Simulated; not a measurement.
## Si2H4F2: geometry relaxation

System: Si2H4F2.
Method: RKS PBE0-D4/def2-TZVP.

Figures and captions count atoms from 1; the log counts them from 0 in places.

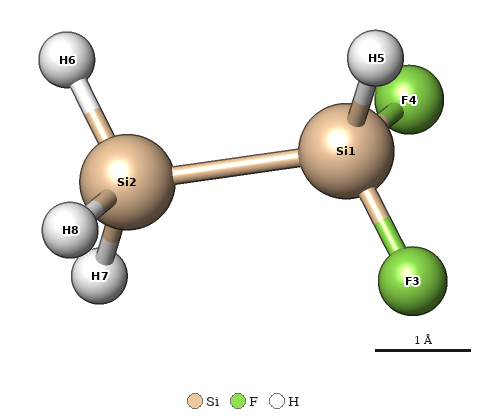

Fig. 1: The starting structure (ball-and-stick view, seen at a tilt; atoms are numbered from 1 in the order of the input).

**The input**
```yaml
crystal:
  periodic: [false, false, false]
  atoms:
    - {symbol: Si, position_ang: [-0.849889, -1.007894, 0.357794]}
    - {symbol: Si, position_ang: [-0.358279, 1.253016, -0.038354]}
    - {symbol: F, position_ang: [-0.619151, -1.858639, -0.963133]}
    - {symbol: F, position_ang: [0.088739, -1.580710, 1.503494]}
    - {symbol: H, position_ang: [-2.251516, -1.229318, 0.785036]}
    - {symbol: H, position_ang: [-0.574236, 2.034136, 1.206720]}
    - {symbol: H, position_ang: [1.054350, 1.462436, -0.470664]}
    - {symbol: H, position_ang: [-1.244694, 1.773555, -1.110891]}
basis:
  gaussian: {orbitals: def2-TZVP}
hamiltonian: {xc: pbe0, dispersion: d4}
relax: {f_tol: 0.005, max_steps: 200}
```

Hardware: 8 threads of Arm Neoverse V2, 23 GiB of memory available, shared host.

Run as:
```bash
dft run in.yaml --threads 8 --pin off --events-out ev --progress --plain --max-ram 19148MiB
```

**Output**
```
Functional definition: PBE0
  name "PBE0"
  cite "Adamo & Barone, J. Chem. Phys. 110, 6158 (1999) doi:10.1063/1.478522"
  cite "Perdew, Burke & Ernzerhof, Phys. Rev. Lett. 77, 3865 (1996) doi:10.1103/PhysRevLett.77.3865"
  parent pbe
  parameter a = 0.25
  parameter kappa = 0.804
  parameter beta = 0.06672455060314922
  exchange = (1 - a)*pbe_x(kappa = kappa, mu = beta*pi^2/3) + a*exact_x
  correlation = pbe_c(beta = beta)
1024 factors; their error is unknown
mean field evaluation 1: about -21246.0046 eV, gradient 4.2e1 eV
mean field evaluation 2: about -21243.0126 eV, gradient 6.4e1 eV
mean field evaluation 4: about -21248.4140 eV, gradient 8.4e-1 eV
mean field evaluation 8: about -21248.5054 eV, gradient 1.4e-1 eV
mean field evaluation 16: about -21248.5054 eV, gradient 2.0e-5 eV
mean field -21248.50542117 eV, -780.8681714737 hartree, gradient 2.0e-5 eV, S^2 0.000000; 0 other end points of the search recorded, 0 dependent functions left out
the calculation of the forces begins
reference -21248.50545211 eV, -780.8681726107 hartree; 25, 25 occupied and 135, 135 virtual orbitals, 1024 factors
relax step   1: F+E_penalty+E_count = -21248.63269946 eV  Δ(F+E_penalty+E_count) = +0.000e0 eV  max|allowed force component| = 3.450e-1 eV/Å  Δτ_max = 0.0000 Å  (25 SCF iters, accepted)
these checks for a lower state are left out or cut short: starts, cluster_reference, orbital_swaps, neighbouring_geometries, increment
1024 factors; their error is unknown
mean field -21248.51143217 eV, -780.8683923737 hartree, gradient 2.1e-5 eV, S^2 0.000000; 0 other end points of the search recorded, 0 dependent functions left out
the calculation of the forces begins
reference -21248.51146325 eV, -780.8683935161 hartree; 25, 25 occupied and 135, 135 virtual orbitals, 1024 factors
relax step   2: F+E_penalty+E_count = -21248.63920076 eV  Δ(F+E_penalty+E_count) = -6.501e-3 eV  max|allowed force component| = 2.385e-1 eV/Å  Δτ_max = 0.0479 Å  (26 SCF iters, accepted)
these checks for a lower state are left out or cut short: starts, cluster_reference, orbital_swaps, neighbouring_geometries, increment
1024 factors; their error is unknown
mean field -21248.51497986 eV, -780.8685227492 hartree, gradient 2.1e-5 eV, S^2 0.000000; 0 other end points of the search recorded, 0 dependent functions left out
the calculation of the forces begins
reference -21248.51501087 eV, -780.8685238886 hartree; 25, 25 occupied and 135, 135 virtual orbitals, 1024 factors
relax step   3: F+E_penalty+E_count = -21248.64252277 eV  Δ(F+E_penalty+E_count) = -3.322e-3 eV  max|allowed force component| = 1.216e-1 eV/Å  Δτ_max = 0.0163 Å  (27 SCF iters, accepted)
these checks for a lower state are left out or cut short: starts, cluster_reference, orbital_swaps, neighbouring_geometries, increment
1024 factors; their error is unknown
mean field evaluation 32: about -21248.4258 eV, gradient 1.9e-3 eV
mean field -21248.51615998 eV, -780.8685661176 hartree, gradient 2.1e-5 eV, S^2 0.000000; 0 other end points of the search recorded, 0 dependent functions left out
the calculation of the forces begins
reference -21248.51619101 eV, -780.8685672579 hartree; 25, 25 occupied and 135, 135 virtual orbitals, 1024 factors
relax step   4: F+E_penalty+E_count = -21248.64364465 eV  Δ(F+E_penalty+E_count) = -1.122e-3 eV  max|allowed force component| = 1.505e-2 eV/Å  Δτ_max = 0.0106 Å  (26 SCF iters, accepted)
these checks for a lower state are left out or cut short: starts, cluster_reference, orbital_swaps, neighbouring_geometries, increment
1024 factors; their error is unknown
mean field -21248.51625468 eV, -780.8685695978 hartree, gradient 2.1e-5 eV, S^2 0.000000; 0 other end points of the search recorded, 0 dependent functions left out
the calculation of the forces begins
reference -21248.51628572 eV, -780.8685707384 hartree; 25, 25 occupied and 135, 135 virtual orbitals, 1024 factors
relax step   5: F+E_penalty+E_count = -21248.64378443 eV  Δ(F+E_penalty+E_count) = -1.398e-4 eV  max|allowed force component| = 1.555e-2 eV/Å  Δτ_max = 0.0097 Å  (27 SCF iters, accepted)
these checks for a lower state are left out or cut short: starts, cluster_reference, orbital_swaps, neighbouring_geometries, increment
1024 factors; their error is unknown
mean field -21248.51626615 eV, -780.8685700194 hartree, gradient 7.2e-5 eV, S^2 0.000000; 0 other end points of the search recorded, 0 dependent functions left out
the calculation of the forces begins
reference -21248.51629719 eV, -780.8685711599 hartree; 25, 25 occupied and 135, 135 virtual orbitals, 1024 factors
relax step   6: F+E_penalty+E_count = -21248.64379787 eV  Δ(F+E_penalty+E_count) = -1.344e-5 eV  max|allowed force component| = 9.574e-4 eV/Å  Δτ_max = 0.0020 Å  (19 SCF iters, accepted)
1024 factors; their error is unknown
mean field evaluation 64: about -21248.5163 eV, gradient 8.7e-5 eV
```

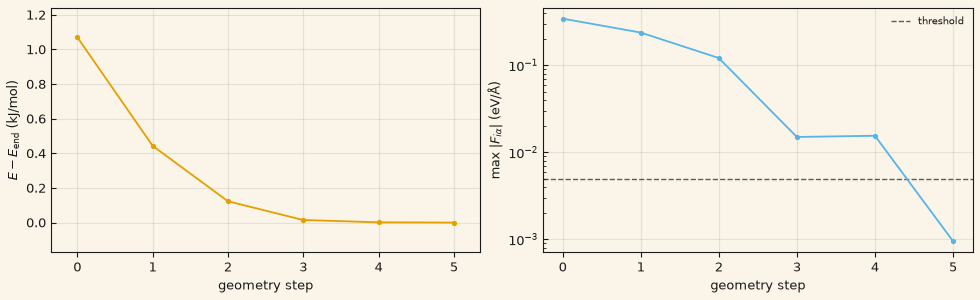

Fig. 2: Progress of the relaxation, step by step (the first geometry is step 0 here and step 1 in the log).

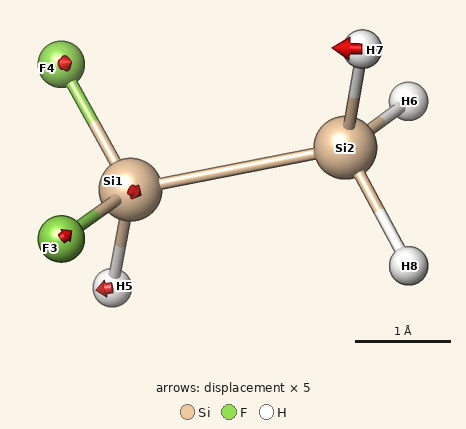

Fig. 3: The starting structure with the displacements as red arrows, magnified 5 times (ball-and-stick view, seen at an oblique angle). The two geometries are laid on each other by the best rigid fit. The energy falls by 1.07 kJ/mol in 5 geometry steps. The largest force component goes from 0.34 to 0.00096 eV/Å. The atom that moves furthest after the best rigid fit is H7 (0.066 Å). By element the largest moves are H 0.066 Å, F 0.031 Å, Si 0.030 Å. Distances before and after: Si1–Si2 2.347 → 2.342 Å, Si1–F3 1.588 → 1.593 Å. Among the angles that change: Si2–Si1–H5 113.0° → 115.9°, Si1–Si2–H7 112.5° → 110.0°. (Atoms are counted from 1 in the order of the input.)

```
mean field -21248.51626615 eV, -780.8685700194 hartree, gradient 7.2e-5 eV, S^2 0.000000; 1 other end points of the search recorded, 0 dependent functions left out
the calculation of the forces begins
reference -21248.51629719 eV, -780.8685711599 hartree; 25, 25 occupied and 135, 135 virtual orbitals, 1024 factors
Total energy: -21248.64382891 eV, -780.8732578642 hartree
Atom 0 at    -0.867810    -0.984695     0.360287 Å, force    -0.000265    -0.000750     0.000135 eV/Å
Atom 1 at    -0.356838     1.265605    -0.040227 Å, force    -0.000405     0.000244     0.000082 eV/Å
Atom 2 at    -0.601871    -1.834248    -0.961186 Å, force    -0.000063     0.000494     0.000789 eV/Å
Atom 3 at     0.102162    -1.558483     1.486642 Å, force    -0.000452     0.000323    -0.000762 eV/Å
Atom 4 at    -2.257485    -1.265462     0.791603 Å, force     0.000957     0.000144    -0.000248 eV/Å
Atom 5 at    -0.582586     2.043584     1.206070 Å, force     0.000025    -0.000084    -0.000222 eV/Å
Atom 6 at     1.060616     1.397048    -0.464193 Å, force     0.000014    -0.000315     0.000077 eV/Å
Atom 7 at    -1.250862     1.783233    -1.108994 Å, force     0.000189    -0.000057     0.000150 eV/Å
Dipole moment:    -0.164587     0.305822     0.012890 e Å
```

**Trajectory as extended XYZ (Å, eV, eV/Å), 6 frames, from step=1 to step=6**
```
8
Properties=species:S:1:pos:R:3:forces:R:3 step=1 energy=-21248.63270
Si   -0.8499   -1.0079    0.3578   -0.2612   0.3450   0.0353
Si   -0.3583    1.2530   -0.0384    0.2693   0.0915  -0.0882
F    -0.6192   -1.8586   -0.9631    0.0978  -0.1070  -0.0577
F     0.0887   -1.5807    1.5035    0.1203  -0.0985   0.0189
H    -2.2515   -1.2293    0.7850    0.0054  -0.0641   0.0057
H    -0.5742    2.0341    1.2067   -0.0752  -0.0284   0.0331
H     1.0543    1.4624   -0.4707   -0.0769  -0.1082   0.0346
H    -1.2447    1.7736   -1.1109   -0.0795  -0.0302   0.0182
8
Properties=species:S:1:pos:R:3:forces:R:3 step=2 energy=-21248.63920
Si   -0.8691   -0.9856    0.3607   -0.0422   0.2385  -0.0148
Si   -0.3410    1.2605   -0.0442   -0.0717  -0.0298   0.0236
F    -0.6102   -1.8215   -0.9666    0.0329  -0.1381  -0.0596
F     0.0961   -1.5440    1.4938    0.0677  -0.1250   0.0606
H    -2.2618   -1.2586    0.7913    0.0220  -0.0004  -0.0063
H    -0.5873    2.0182    1.2115    0.0278   0.0384  -0.0236
H     1.0760    1.4198   -0.4720   -0.0703  -0.0248   0.0232
H    -1.2573    1.7577   -1.1047    0.0340   0.0411  -0.0032
8
Properties=species:S:1:pos:R:3:forces:R:3 step=3 energy=-21248.64252
Si   -0.8592   -0.9863    0.3580   -0.1216   0.0942   0.0242
Si   -0.3482    1.2641   -0.0425   -0.0235  -0.0121   0.0080
F    -0.6109   -1.8373   -0.9636    0.0547  -0.0500  -0.0255
F     0.0950   -1.5602    1.4950    0.0629  -0.0469   0.0026
H    -2.2531   -1.2507    0.7880    0.0050   0.0025  -0.0016
H    -0.5884    2.0315    1.2085    0.0189   0.0045  -0.0113
H     1.0674    1.4142   -0.4688   -0.0184   0.0022   0.0052
H    -1.2573    1.7715   -1.1045    0.0219   0.0056  -0.0016
8
Properties=species:S:1:pos:R:3:forces:R:3 step=4 energy=-21248.64365
Si   -0.8658   -0.9847    0.3597    0.0033  -0.0092   0.0001
Si   -0.3528    1.2656   -0.0414   -0.0124  -0.0034   0.0039
F    -0.6053   -1.8381   -0.9605    0.0114   0.0048   0.0029
F     0.0985   -1.5620    1.4893    0.0079   0.0034  -0.0095
H    -2.2559   -1.2607    0.7902   -0.0151   0.0073   0.0036
H    -0.5839    2.0392    1.2068    0.0038   0.0023  -0.0022
H     1.0632    1.4082   -0.4667   -0.0034  -0.0078   0.0019
H    -1.2527    1.7790   -1.1074    0.0044   0.0025  -0.0007
8
Properties=species:S:1:pos:R:3:forces:R:3 step=5 energy=-21248.64378
Si   -0.8674   -0.9846    0.3602   -0.0104  -0.0121   0.0043
Si   -0.3561    1.2655   -0.0404   -0.0013   0.0025   0.0001
F    -0.6019   -1.8350   -0.9611   -0.0004   0.0045   0.0055
F     0.1018   -1.5591    1.4870   -0.0034   0.0033  -0.0053
H    -2.2582   -1.2648    0.7915    0.0155   0.0043  -0.0049
H    -0.5827    2.0430    1.2060    0.0008  -0.0001   0.0004
H     1.0611    1.3989   -0.4647   -0.0014  -0.0021   0.0007
H    -1.2512    1.7827   -1.1085    0.0005  -0.0003  -0.0008
8
Properties=species:S:1:pos:R:3:forces:R:3 step=6 energy=-21248.64380
Si   -0.8678   -0.9847    0.3603   -0.0003  -0.0008   0.0001
Si   -0.3568    1.2656   -0.0402   -0.0004   0.0002   0.0001
F    -0.6019   -1.8342   -0.9612   -0.0001   0.0005   0.0008
F     0.1022   -1.5585    1.4866   -0.0005   0.0003  -0.0008
H    -2.2575   -1.2655    0.7916    0.0010   0.0001  -0.0002
H    -0.5826    2.0436    1.2061    0.0000  -0.0001  -0.0002
H     1.0606    1.3970   -0.4642    0.0000  -0.0003   0.0001
H    -1.2509    1.7832   -1.1090    0.0002  -0.0001   0.0001
```

**Results in brief**

```tsv
quantity	value
outcome	converged
total energy	−21248.6438 eV
mean-field energy	−21248.5163 eV
dispersion energy	−0.1275 eV
SCF solution under orbital rotations	stable
largest force (length of the vector) at the end	0.001 eV/Å
dipole moment	1.67 D
wall time	5.5 s (CPU time 35 s)
peak memory	0.54 GiB
```
